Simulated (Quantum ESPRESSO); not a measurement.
# Thin-slab swings and surface energies of 12 metal faces

How much does the work function still swing with the number of layers, and what surface energies do the series give?

Set-up. Quantum ESPRESSO 7.5 driven by ASE, PBE with GBRV files, ESM (bc1), cold smearing of 0.02 Ry; unrelaxed slabs of 3 to 8 layers (2 to 8 for hcp) at the tabulated lattice constant. The surface energy is the intercept of a line through the energies of all but the thinnest slab, over twice the area.

The runs side by side:

| face | φ, thinnest (eV) | φ, thickest (eV) | swing over the last three (eV) | γ (J/m²) | scatter about the line (J/m²) | γ from the liquid, measured (J/m²) |
| --- | --- | --- | --- | --- | --- | --- |
| Ir(111) | 5.36 | 5.50 | 0.01 | 2.22 | ±0.03 | - |
| Nb(110) | 4.61 | 4.61 | 0.00 | 2.12 | ±0.01 | - |
| Ti(0001) | 4.46 | 4.43 | 0.01 | 2.09 | ±0.00 | 1.99 |
| Rh(111) | 5.13 | 5.18 | 0.01 | 2.02 | ±0.01 | - |
| Pt(110) | 5.47 | 5.34 | 0.14 | 1.94 | ±0.01 | 2.49 |
| Be(0001) | 4.93 | 5.33 | 0.10 | 1.93 | ±0.00 | - |
| Hf(0001) | 4.49 | 4.44 | 0.00 | 1.81 | ±0.00 | - |
| Pt(100) | 5.71 | 5.70 | 0.02 | 1.75 | ±0.01 | 2.49 |
| Zr(0001) | 4.24 | 4.18 | 0.01 | 1.71 | ±0.00 | - |
| Cu(110) | 4.38 | 4.43 | 0.09 | 1.62 | ±0.02 | - |
| Cu(100) | 4.62 | 4.57 | 0.06 | 1.48 | ±0.01 | - |
| Sc(0001) | 3.57 | 3.58 | 0.00 | 1.28 | ±0.00 | - |

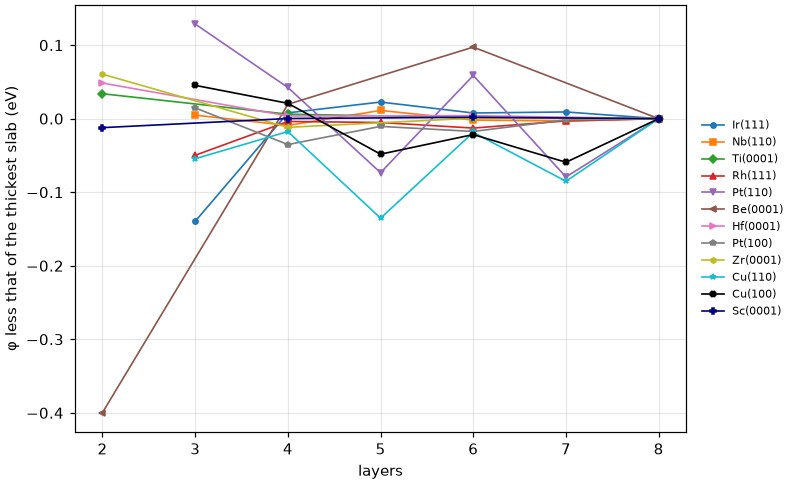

Work function against thickness.

What this shows: Over the last three thicknesses the swing is 0.00 to 0.14 eV, largest on Pt(110); 8 of 12 faces hold within 0.05 eV. Surface energies run from 1.28 (Sc(0001)) to 2.22 J/m² (Ir(111)). PBE lies under the measured value on 2 of the 3 faces that have one.

What the numbers leave out: Slabs are unrelaxed, so relaxed surface energies are lower. One mesh a face. The intercept is uncertain by about twice the scatter; values nearer than that are not ranked. Measured surface energies are extrapolated from the liquid and average over faces; from “Surface energies, work functions, and surface relaxations of low index metallic surfaces from first-principles” (2008, arxiv:0801.1077). Rows were grouped by surface energy.

Measured cost of this study's runs, whether or not they are used above (Quantum ESPRESSO, PBE, cutoff 40 Ry), on shared hosts:

| run | formula | k-mesh | hardware | wall time |
| --- | --- | --- | --- | --- |
| whole script of 6 runs | Ir | 12×12×1 | 4 MPI ranks of Arm Neoverse V2 | 7.4 min |
| whole script of 6 runs | Nb | 12×12×1 | 4 MPI ranks of Intel Xeon Platinum 8375C at 2.90GHz (Ice Lake) | 15 min |
| whole script of 4 runs | Ti | 12×12×1 | 4 MPI ranks of Arm Neoverse V2 | 5.6 min |
| whole script of 6 runs | Rh | 12×12×1 | 4 MPI ranks of Arm Neoverse V2 | 7.9 min |
| whole script of 6 runs | Pt | 8×12×1 | 4 MPI ranks of Arm Neoverse V2 | 16 min |
| whole script of 4 runs | Be | 12×12×1 | 2 MPI ranks of Arm Neoverse V2 | 78 s |
| whole script of 4 runs | Hf | 12×12×1 | 4 MPI ranks of Arm Neoverse N1 | 20 min |
| whole script of 6 runs | Pt | 12×12×1 | 4 MPI ranks of Arm Neoverse V2 | 12 min |
| whole script of 4 runs | Zr | 12×12×1 | 4 MPI ranks of Arm Neoverse V2 | 8.6 min |
| whole script of 6 runs | Cu | 8×12×1 | 4 MPI ranks of AMD EPYC 7R13 (Zen 3) | 22 min |
| whole script of 6 runs | Cu | 12×12×1 | 4 MPI ranks of Arm Neoverse V1 | 12 min |
| whole script of 4 runs | Sc | 12×12×1 | 4 MPI ranks of Arm Neoverse V2 | 8.9 min |
